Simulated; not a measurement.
# The InAs/GaSb superlattice along [001]: levels across the interface, part 2 of 2

Wanted: how the levels line up in the InAs/GaSb superlattice along [001]. Spin–orbit coupling is left out of the bands unless a step names it.

DFT, LDA, plane-wave PAW, default files, scalar-relativistic.

So far: Set-up; Layer-resolved bands, DOS and potential.

## 2. Layer-resolved bands, DOS and potential (continued)

The planar mean, electrostatic potential oscillates, so the rows of the table below give means over windows of 2.98 Å about each position, cut where the curve ends. Its maxima inside the range that stand out by 2 % of the span (Å: eV): 1.5: -0.046, 4.6: -0.0325, 7.6: 0.0067, 10.6: -0.132, 12.1: -1.97, 15.2: -2.00, 17.6: -2.00, 20.7: -1.99, 23.3: -1.76. Its minima: 3.0: -4.48, 6.1: -4.47, 9.1: -4.47, 11.3: -2.55, 13.4: -3.46, 16.4: -3.49, 19.4: -3.49, 22.4: -3.37.

From the top of the filled bands on the mesh. The planar mean, electrostatic potential by z; means over each step:

| z (Å) | planar mean, electrostatic potential (eV) |
| --- | --- |
| 1.49 | -2.35 |
| 4.47 | -2.33 |
| 7.45 | -2.32 |
| 10.43 | -2.15 |
| 13.41 | -2.59 |
| 16.39 | -2.61 |
| 19.37 | -2.61 |
| 22.35 | -2.59 |

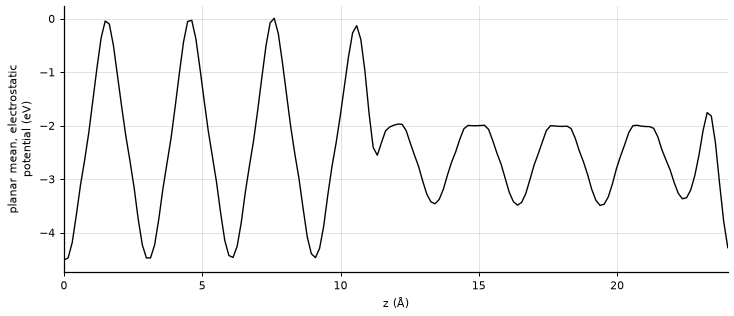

Planar mean, electrostatic potential, plotted against z.

The intensity has structure finer than the step of the table below, so its rows give means over 2.5 eV, whole bins alone (the curve runs from -29.9 to 1.41 eV). Peaks (eV: height): As K-beta valence -2.19: 100.0; As K-beta valence, E along x -2.19: 101; As K-beta valence, E along y -2.29: 98.8; As K-beta valence, E along z -2.19: 101; As L3-N1 -10.79: 99.9.

Shapes are the site's partial DOS without matrix elements, which overweights lines from ligand s bands. The intensity by emission energy less the core level's binding energy, zero at the top of the filled bands on the mesh; means over each step; 7 of 10 lines; values in % of the unpolarised maximum:

| emission energy less the core level's binding energy (eV) | As K-beta valence | As K-beta valence, E along x | As K-beta valence, E along y | As K-beta valence, E along z | As L3-N1 | Ga K-beta valence | Ga K-beta valence, E along x |
| --- | --- | --- | --- | --- | --- | --- | --- |
| -27.5 | 0.416 | 0.418 | 0.415 | 0.415 | 0.334 | 0.805 | 0.827 |
| -25.0 | 0.526 | 0.528 | 0.525 | 0.525 | 0.469 | 0.659 | 0.666 |
| -22.5 | 0.692 | 0.695 | 0.692 | 0.690 | 0.709 | 0.789 | 0.791 |
| -20.0 | 0.975 | 0.979 | 0.976 | 0.971 | 1.22 | 1.10 | 1.10 |
| -17.5 | 1.62 | 1.63 | 1.63 | 1.61 | 2.92 | 1.80 | 1.76 |
| -15.0 | 3.31 | 3.36 | 3.30 | 3.28 | 11.1 | 3.62 | 3.47 |
| -12.5 | 4.24 | 4.24 | 4.29 | 4.19 | 38.8 | 10.9 | 10.0 |
| -10.0 | 7.21 | 7.10 | 7.42 | 7.10 | 66.7 | 29.0 | 29.8 |
| -7.5 | 21.3 | 21.0 | 22.1 | 20.8 | 11.0 | 21.4 | 22.6 |
| -5.0 | 51.4 | 51.9 | 51.3 | 50.9 | 10.8 | 39.2 | 39.7 |
| -2.5 | 90.7 | 91.1 | 89.8 | 91.2 | 6.34 | 90.1 | 90.7 |
| 0.0 | 43.6 | 44.0 | 41.8 | 45.0 | 1.75 | 37.9 | 39.3 |

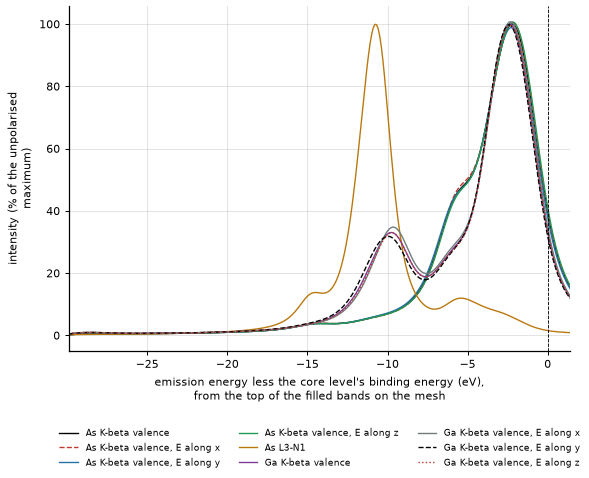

Intensity, plotted against emission energy less the core level's binding energy.

Recipe: projected DOS times atomic cross section and asymmetry factor (unpolarised light, 45° from the beam), occupied states only, Fermi edge at 77 K, a Lorentzian width of 0.05 eV growing by 0.05 eV per eV of binding energy, and a resolution of 0.2 eV. Curves are cut 10 eV under the photon energy, above any shell that the free atom's threshold puts out of reach, or at the lower edge of the window: 11.2 eV at 21.2 eV, 29.9 eV at 60 eV, 29.9 eV at 900 eV, 29.9 eV at 1486.7 eV and 29.9 eV at 5414.7 eV. Matrix elements of the solid and inelastic losses aren't modelled, nor non-dipole terms, which matter above 3 keV.

Share of each shell in the spectrum's area (%), by photon energy:

| shell | 21.2 eV | 60 eV | 900 eV | 1486.7 eV | 5414.7 eV |
| --- | --- | --- | --- | --- | --- |
| In 5s | 0.1 | 0.0 | 0.4 | 0.6 | 2.2 |
| In 5p | 6.5 | 0.0 | 0.3 | 0.4 | 1.2 |
| In 4d | 0.0 | 36.4 | 32.9 | 34.5 | 30.9 |
| As 4s | 0.1 | 0.1 | 0.9 | 1.4 | 4.8 |
| As 4p | 50.5 | 0.2 | 1.6 | 2.1 | 3.4 |
| Ga 4s | 0.1 | 0.1 | 0.5 | 0.7 | 2.3 |
| Ga 4p | 7.8 | 0.0 | 0.4 | 0.5 | 0.7 |
| Ga 3d | 0.0 | 10.3 | 24.5 | 17.2 | 6.5 |
| Sb 5s | 0.3 | 0.1 | 0.7 | 1.0 | 4.2 |
| Sb 5p | 34.5 | 0.2 | 1.1 | 1.7 | 5.0 |
| Sb 4d | 0.0 | 52.6 | 36.8 | 39.9 | 38.7 |

Regions along c: InAs middle from 3.0 to 7.4 Å, GaSb middle from 15.0 to 19.5 Å.

The largest force component on a free atom is 0.006 eV/Å, so the atoms are at rest for these settings too.

## 3. An end member: InAs

System of this step: InAs. The structure is tetragonal, space group I-4m2 (No. 119). The conventional cell has a = 4.268 Å, b = 4.268 Å, c = 6.009 Å, α = 90.00°, β = 90.00°, γ = 90.00°. Nearest to In lie 4 As at 2.61 Å. As has 4 In at 2.61 Å nearest. Farther neighbours are not listed.

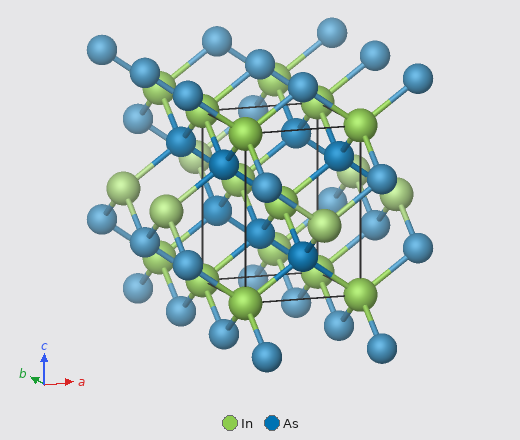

The cell of this step (indium green, arsenic blue). 1×2×1 cells are drawn. Some periodic images of atoms are drawn too.

The pure end member fixes one end of the scale.

input.yaml reads:

```yaml
crystal:
  lattice:
    - [4.2680965312, 0.0, 0.0]
    - [0.0, 4.2680965312, 0.0]
    - [0.0, 0.0, 6.0093009956]
  atoms:
    - { symbol: In, position: [0.0, 0.0, 0.0] }
    - { symbol: As, position: [0.5, 0.0, 0.25] }
    - { symbol: In, position: [0.5, 0.5, 0.5] }
    - { symbol: As, position: [0.0, 0.5, 0.75] }
kpoints:
  mp_grid: { grid: [8, 8, 6] }
scf:
  occupations: { method: fermi_dirac, width: 0.02 }
  n_extra_bands: 8
hamiltonian:
  xc: lda
  pseudopotentials: { kind: paw }
output:
  forces: true
  stress: true
  write_potential: true
  volumetric_format: []
  dos:
    projected: true
    de: 0.05
    e_range: [-30, 12]
    nscf_kmesh: { grid: [10, 10, 8] }
```

The run is started by

```sh
$ dft run input.yaml --threads 2 --pin off --max-ram 8192MiB --backend cpu --events-out ev --progress --plain --runs-dir out
```

Numbers of over 12 decimals in the logs are rounded to 6 here.

Log:

```text
[...]
Crystal: 4 atoms, lattice volume = 109.469 Å³
Basis set: ecut = 420 eV, 2157 PW (Γ)
Bands: 36, of which v1, the nominal top of the filled ones, is band 28 counted from 1 (27 counted from 0)
Symmetry: 16 space group operations
[...]
k-points: 60 of 384 (time reversal used)
[...]
SCF iter   1: F=—  HF=-20462.504852 eV  |F-HF|=—  |Δ(HF+E_count)|=         —  Δρ=7.20e-3  dr2=4.52e-2  ethr=1.77e-3  ⟨swp⟩=6.7  Hψ=9141  notcnv=0  defer=2
[...]
SCF iter   7: F=-20462.489348 eV  HF=-20462.489348 eV  |F-HF|=3.27e-10  |Δ(HF+E_count)|=   1.24e-7  Δρ=1.77e-6  dr2=3.04e-9  ethr=1.79e-10  ⟨swp⟩=12.7  Hψ=13658  notcnv=0
SCF 1 converged in 7 iterations: F = -20462.489348 eV  dr2 = 3.04e-9
[...]
NSCF: frozen V_eff on 105 k-points
SCF converged after 7 iterations
Free energy (F): -20462.489348 eV
[...]
Internal energy: -20462.489128 eV  (E = F + TS)
E sigma→0 (E₀):  -20462.489238 eV
Entropy (-TS):   -0.000220 eV (-0.055 meV/atom)
Fermi energy:    7.683081 eV
[...]
--- Stress (GPa, compression-positive) ---
       -0.063714       0.000000       0.000000
        0.000000      -0.063714       0.000000
       -0.000000       0.000000       0.050029
  P = ⅓ Tr σ = -0.0258 GPa (-0.258 kbar)
--- Band table (eV; the first three rows and the last of 60) ---
  k-point 0: bands = [... 24 lower, 5.2758, 7.2754, 7.6595, 7.6595, 7.6803, 9.0642, 9.5965, 11.4995, ... 4 higher]
  k-point 1: bands = [... 24 lower, 5.3839, 6.2171, 7.3878, 7.3878, 8.7357, 9.1264, 9.7632, 11.1244, ... 4 higher]
  k-point 2: bands = [... 24 lower, 5.6993, 5.6993, 6.8021, 6.8021, 9.3582, 9.8146, 10.1438, 10.4292, ... 4 higher]
  k-point 59: bands = [... 24 lower, 4.6469, 4.6469, 4.7194, 4.7194, 11.8498, 11.8498, 11.9038, 11.9038, ... 4 higher]
```

Elapsed: 20 s, on 2 threads of Intel Xeon at 2.80GHz (Skylake/Cascade Lake), shared host; peak memory 0.51 GiB; 39 s of CPU time.

This step gave:

```yaml
free_energy: -20462.4893 eV
energy_at_zero_smearing: -20462.4892 eV
fermi_energy: 7.683 eV
symmetry_operations: 16
pressure: -0.02580 GPa
zero_of_energy: Fermi level
share_of_occupied_states_in_no_projected_shell: 0.0018 of the occupied states in the window
dos_at_the_fermi_level: 0.0124 states/eV/cell
```

Simulated valence spectra by photon energy, shown to 13 eV, since a deeper line would dwarf them at some energies; the 100 % can be that line's tail at the edge; this run's widths, added to any smearing of the DOS itself: Gaussian 0.15 eV, Lorentzian 0.1 eV plus 0.08 an eV of depth. The intensity by binding energy, zero at the Fermi level; values in % of the maximum within 13 eV:

```
binding energy (eV)  21.2 eV  40.8 eV  60 eV  1486.7 eV  5950 eV
                  0     7.21     2.08   1.36       3.40     3.77
                  2     99.8     14.4   4.22       33.0     45.2
                  4     15.3     4.94   3.15       10.5     19.7
                  6     27.2     8.11   4.88       19.3     41.1
                  8     1.53     6.46   6.17       8.00     9.42
                 10     5.03     22.9   20.4       41.3     82.9
                 12        -     41.3   40.8       45.7     41.8
```

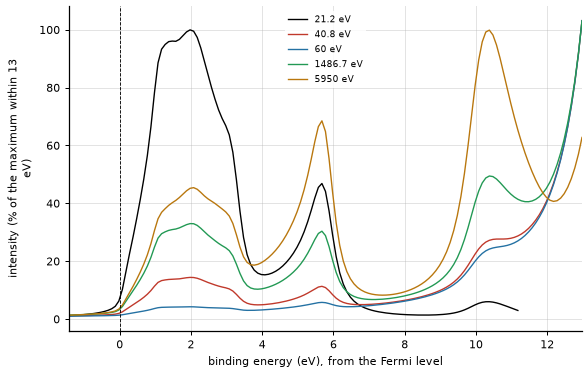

Intensity against binding energy.

Maxima picked by a test of local sharpness, so broad peaks and shoulders can be missing; peaks within 0.45 eV of a curve's cut are left out. Valence peaks, by row:

```csv
photon energy (eV),binding energy (eV),height (% of the maximum within 13 eV),main shell,its share (%)
21.2,10.35,5.998,In 5p,72.67
21.2,5.65,46.95,As 4p,95.66
21.2,2,100,As 4p,88.88
40.8,14.35,561.1,In 4d,99.84
40.8,5.65,11.31,As 4p,40.44
40.8,2,14.4,As 4p,62.88
60,14.35,562.3,In 4d,99.93
60,5.7,5.749,In 4d,63.17
1487,14.35,553.2,In 4d,99.36
1487,10.4,49.48,As 4s,50.62
1487,5.65,30.41,In 5s,39.79
1487,2,33.02,As 4p,69.67
5950,14.35,313.5,In 4d,96.92
5950,10.35,100,As 4s,77.66
5950,5.65,68.62,In 5s,65.54
5950,2.05,45.45,As 4p,55.56
```

From the Fermi level. Table of planar mean, electrostatic potential by z:

| z (Å) | planar mean, electrostatic potential (eV) |
| --- | --- |
| 0.00 | -4.24 |
| 0.40 | -3.38 |
| 0.67 | -2.44 |
| 1.07 | -0.977 |
| 1.34 | 0.0159 |
| 1.74 | -0.194 |
| 2.14 | -1.78 |
| 2.40 | -2.65 |
| 2.80 | -4.02 |
| 3.07 | -4.22 |
| 3.47 | -3.12 |
| 3.74 | -2.24 |
| 4.14 | -0.707 |
| 4.54 | 0.246 |
| 4.81 | -0.441 |
| 5.21 | -2.02 |
| 5.48 | -2.87 |
| 5.88 | -4.14 |

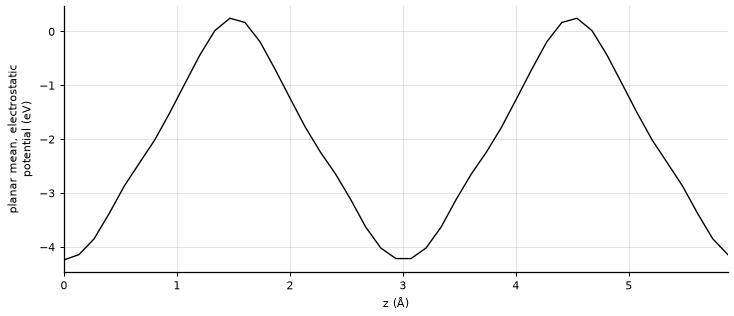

Planar mean, electrostatic potential against z.

The spectra weight each projected shell by its atomic cross section (Dirac–Hartree–Slater) and angular factor, for linear light with the analyser at 0° from the polarisation. Broadening, on top of any smearing of the DOS itself: a Gaussian of 0.15 eV and a Lorentzian of 0.1 eV plus 0.08 times the binding energy (full widths), Fermi edge at 300 K. Curves are cut 10 eV under the photon energy, above any shell that the free atom's threshold puts out of reach, or at the lower edge of the window: 11.2 eV at 21.2 eV, 16.1 eV at 40.8 eV, 16.1 eV at 60 eV, 16.1 eV at 1486.7 eV and 16.1 eV at 5950 eV. Dipole terms alone, which is rough above 3 keV; no background, satellites or final-state effects.

Share of each shell in the spectrum's area (%), by photon energy:

```csv
shell,21.2 eV,40.8 eV,60 eV,1486.7 eV,5950 eV
In 5s,0.0,0.4,0.3,2.0,9.2
In 5p,11.4,0.6,0.1,1.3,3.6
In 4d,0.0,95.2,98.7,85.6,59.4
As 4s,0.1,1.2,0.7,5.1,19.5
As 4p,88.5,2.6,0.2,6.1,8.4
```

Cross sections used, in Mb an electron:

```
shell  21.2 eV  40.8 eV  60 eV  1486.7 eV  5950 eV
In 5s   0.0079    0.041  0.042     5.0e-4   3.6e-5
In 5p     0.37    0.050  0.018     2.4e-4   1.1e-5
In 4d        -      2.9    3.0     0.0031   4.1e-5
As 4s   0.0061    0.082  0.085     9.1e-4   5.4e-5
As 4p      1.3     0.10  0.033     5.2e-4   1.3e-5
```

The DOS rests on a finite mesh, so a small value at the Fermi level is uncertain. At the Fermi level the DOS is 0.01 states/eV a cell, a small value.

## 4. An end member: GaSb

System of this step: GaSb. It takes space group I-4m2 (No. 119, tetragonal). Conventional cell: a = 4.268 Å, b = 4.268 Å, c = 6.059 Å, α = 90.00°, β = 90.00°, γ = 90.00°. Nearest to Ga lie 4 Sb at 2.62 Å. Nearest to Sb lie 4 Ga at 2.62 Å. Farther neighbours are not listed.

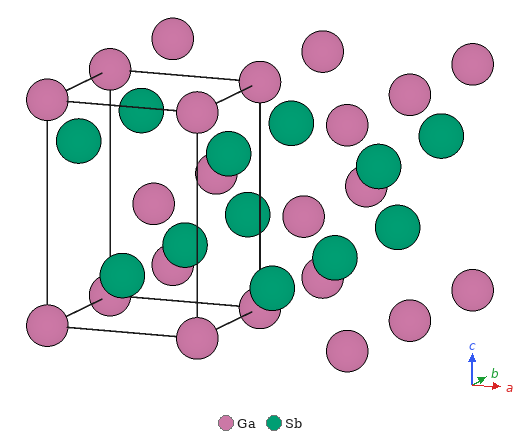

The cell of this step (gallium pink, antimony teal). 2×2×1 cells are drawn. Some periodic images of atoms are drawn too.

The pure end member fixes one end of the scale.

input.yaml, the sections that differ from step 3:

```yaml
crystal:
  lattice:
    - [4.2680965312, 0.0, 0.0]
    - [0.0, 4.2680965312, 0.0]
    - [0.0, 0.0, 6.0585848495]
  atoms:
    - { symbol: Ga, position: [0.0, 0.0, 0.0] }
    - { symbol: Sb, position: [0.5, 0.0, 0.25] }
    - { symbol: Ga, position: [0.5, 0.5, 0.5] }
    - { symbol: Sb, position: [0.0, 0.5, 0.75] }
# kpoints, scf, hamiltonian, output: as in step 3
```

Log:

```text
[...]
Crystal: 4 atoms, lattice volume = 110.367 Å³
Basis set: ecut = 420 eV, 2165 PW (Γ)
Bands: 36, of which v1, the nominal top of the filled ones, is band 28 counted from 1 (27 counted from 0)
Symmetry: 16 space group operations
[...]
k-points: 60 of 384 (time reversal used)
[...]
SCF iter   1: F=—  HF=-20086.107851 eV  |F-HF|=—  |Δ(HF+E_count)|=         —  Δρ=5.87e-3  dr2=1.65e-2  ethr=1.77e-3  ⟨swp⟩=6.6  Hψ=9943  notcnv=0
[...]
SCF iter   7: F=-20086.101691 eV  HF=-20086.101691 eV  |F-HF|=5.78e-9  |Δ(HF+E_count)|=   1.52e-9  Δρ=3.49e-6  dr2=2.08e-8  ethr=1.79e-10  ⟨swp⟩=13.3  Hψ=15883  notcnv=0
SCF 1 converged in 7 iterations: F = -20086.101691 eV  dr2 = 2.08e-8
[...]
SCF converged after 7 iterations
Free energy (F): -20086.101691 eV
[...]
Internal energy: -20086.101560 eV  (E = F + TS)
E sigma→0 (E₀):  -20086.101625 eV
Entropy (-TS):   -0.000131 eV (-0.033 meV/atom)
Fermi energy:    7.927174 eV
[...]
--- Stress (GPa, compression-positive) ---
        0.216795       0.000000      -0.000000
        0.000000       0.216795       0.000000
       -0.000000      -0.000000      -0.034003
  P = ⅓ Tr σ = 0.1332 GPa (1.332 kbar)
--- Band table (eV; the first three rows and the last of 60) ---
  k-point 0: bands = [... 24 lower, 5.1895, 7.8555, 7.8786, 7.8786, 7.9550, 8.6944, 8.9928, 10.6329, ... 4 higher]
  k-point 1: bands = [... 24 lower, 5.2981, 6.4773, 7.5035, 7.5035, 8.6458, 9.2234, 9.2909, 10.3781, ... 4 higher]
  k-point 2: bands = [... 24 lower, 5.6185, 5.6185, 6.7992, 6.7992, 8.7456, 9.4980, 9.9027, 10.5682, ... 4 higher]
  k-point 59: bands = [... 24 lower, 4.3465, 4.3465, 4.5733, 4.5733, 11.5950, 11.5950, 12.1306, 12.1306, ... 4 higher]
```

Elapsed: 20 s, on 2 threads; peak memory 0.51 GiB; 40 s of CPU time.

Numbers from this step:

| Property | Result |
| --- | --- |
| free energy | -20086.1017 eV |
| energy at zero smearing | -20086.1016 eV |
| Fermi energy | 7.927 eV |
| pressure | 0.1332 GPa |
| gap on the k-mesh | 0.07646 eV |
| zero of energy | valence-band maximum |
| share of occupied states in no projected shell | 0.0014 of the occupied states in the window |

Simulated valence spectra by photon energy, shown to 13 eV, since a deeper line would dwarf them at some energies; the 100 % can be that line's tail at the edge; this run's widths, added to any smearing of the DOS itself: Gaussian 0.6 eV, Lorentzian 0.05 eV plus 0.05 an eV of depth. Table of intensity by binding energy, zero at the valence-band maximum; values in % of the maximum within 13 eV:

```csv
binding energy (eV),21.2 eV,150 eV,900 eV,1486.7 eV,8047.8 eV
-1,0.872,2.03,4.39,3.49,1.00
0,6.70,2.95,9.23,8.90,4.22
1,57.7,9.01,49.3,54.7,31.9
2,97.5,14.3,83.6,93.7,56.2
3,82.5,14.0,76.3,85.0,52.5
4,28.6,9.12,36.1,38.8,25.8
5,14.6,10.2,32.7,34.8,27.0
6,29.6,17.5,63.1,70.1,56.9
7,18.6,15.2,46.7,49.8,38.4
8,2.40,11.3,19.8,16.5,9.45
9,4.77,21.5,46.9,45.7,41.5
10,10.7,38.7,95.1,98.6,97.6
11,4.56,37.8,67.6,61.2,49.6
12,-,51.0,59.4,39.2,13.9
```

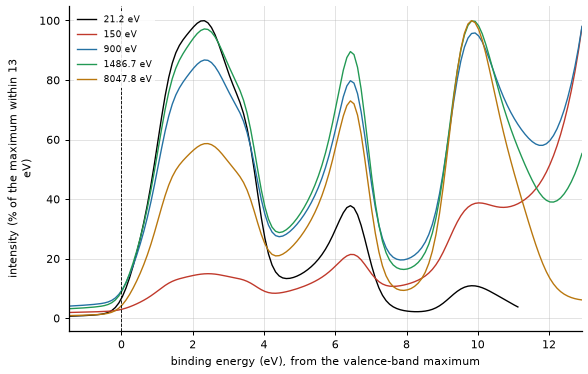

Intensity against binding energy.

From the valence-band maximum. Planar mean, electrostatic potential against z:

| z (Å) | planar mean, electrostatic potential (eV) |
| --- | --- |
| 0.00 | -2.10 |
| 0.40 | -2.12 |
| 0.67 | -2.47 |
| 1.08 | -3.11 |
| 1.35 | -3.51 |
| 1.75 | -3.44 |
| 2.15 | -2.76 |
| 2.42 | -2.37 |
| 2.83 | -2.09 |
| 3.10 | -2.10 |
| 3.50 | -2.18 |
| 3.77 | -2.57 |
| 4.17 | -3.24 |
| 4.58 | -3.58 |
| 4.85 | -3.35 |
| 5.25 | -2.67 |
| 5.52 | -2.26 |
| 5.92 | -2.10 |

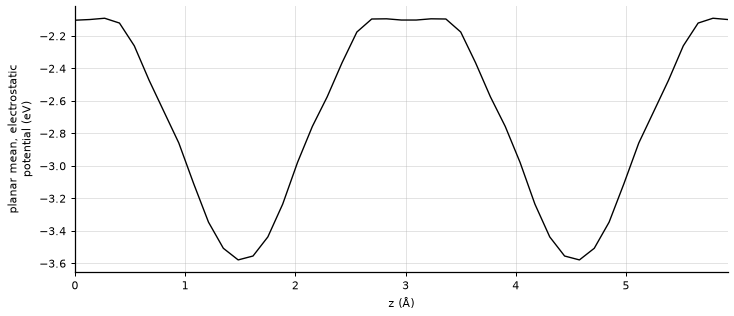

Planar mean, electrostatic potential against z.

The spectra weight each projected shell by its atomic cross section (Dirac–Hartree–Slater) and angular factor, for linear light with the analyser at 30° from the polarisation. Broadening, on top of any smearing of the DOS itself: a Gaussian of 0.6 eV and a Lorentzian of 0.05 eV plus 0.05 times the binding energy (full widths), Fermi edge at 77 K. Curves are cut 10 eV under the photon energy, above any shell that the free atom's threshold puts out of reach, or at the lower edge of the window: 11.2 eV at 21.2 eV, 30 eV at 150 eV, 30 eV at 900 eV, 30 eV at 1486.7 eV and 30 eV at 8047.8 eV. Dipole terms alone, which is rough above 3 keV; no background, satellites or final-state effects.

How the area divides among the shells (%):

```csv
shell,21.2 eV,150 eV,900 eV,1486.7 eV,8047.8 eV
Ga 4s,0.3,0.7,1.1,1.7,9.3
Ga 4p,18.8,0.3,0.7,0.9,1.3
Ga 3d,0.0,95.9,36.6,25.2,5.6
Sb 5s,0.2,0.8,1.5,2.4,18.4
Sb 5p,80.7,0.5,2.2,3.5,13.6
Sb 4d,0.0,1.8,57.9,66.3,51.7
```

Cross sections used, in Mb an electron:

```
shell  21.2 eV  150 eV  900 eV  1486.7 eV  8047.8 eV
Ga 4s   0.0091   0.022  0.0014     5.8e-4     1.6e-5
Ga 4p     0.35  0.0076  6.4e-4     2.1e-4     1.9e-6
Ga 3d        -    0.57  0.0079     0.0015     2.2e-6
Sb 5s    0.016   0.023  0.0017     7.3e-4     2.8e-5
Sb 5p     0.97   0.010  0.0012     5.0e-4     1.1e-5
Sb 4d        -   0.035   0.014     0.0043     2.1e-5
```

## 5. Summary of results

What this shows: No offset is given: the route used here needs clear gaps, and this functional, which underestimates gaps, leaves none in the superlattice and InAs. A full set of core levels wasn't obtained in this session. At 21.2 eV the valence spectrum has its highest listed peaks within 10.8 eV at 1.8 eV (As 4p), 2.4 eV (As 4p) and 6.0 eV (As 4p). At 1486.7 eV the valence spectrum has its highest listed peaks within 13 eV at 1.8 eV (mixed, As 4p leading), 2.4 eV (mixed, As 4p leading), 6.0 eV (mixed, As 4p leading) and 10.6 eV (mixed, As 4s leading), and the deeper In 4d line at 14.7 eV is higher still (without the spin–orbit splitting that a measurement shows). The shell named is the one with most of the intensity, cross sections included, not always the one with most states there. The k-mesh shows a small opening between filled and empty bands, but along the path they come within 0.05 eV of each other or close in steeply between the sampled points, which is below what this mesh and smearing resolve, so no gap is quoted; energies count from the top of the filled bands on the mesh, a little under the Fermi level. Semilocal functionals put filled localised shells such as In 4d too near the top of the filled states. Spin–orbit coupling is left out, which matters for the heavy atoms here.

[Logs are printed without paths, hosts, clocks, repeated set-up lines and the standing remarks that a program may print on its own settings, such as how far it seeks lower states.]

[Hosts, paths, dates, database ids (printed as entryN), source tags and the programs' standing remarks are cut or masked in the printed files.]

[Maps of the electrostatic potential energy from the program leave out the sawtooth potential of an applied field or a dipole correction, so their vacuum need not be flat; work functions include it.]
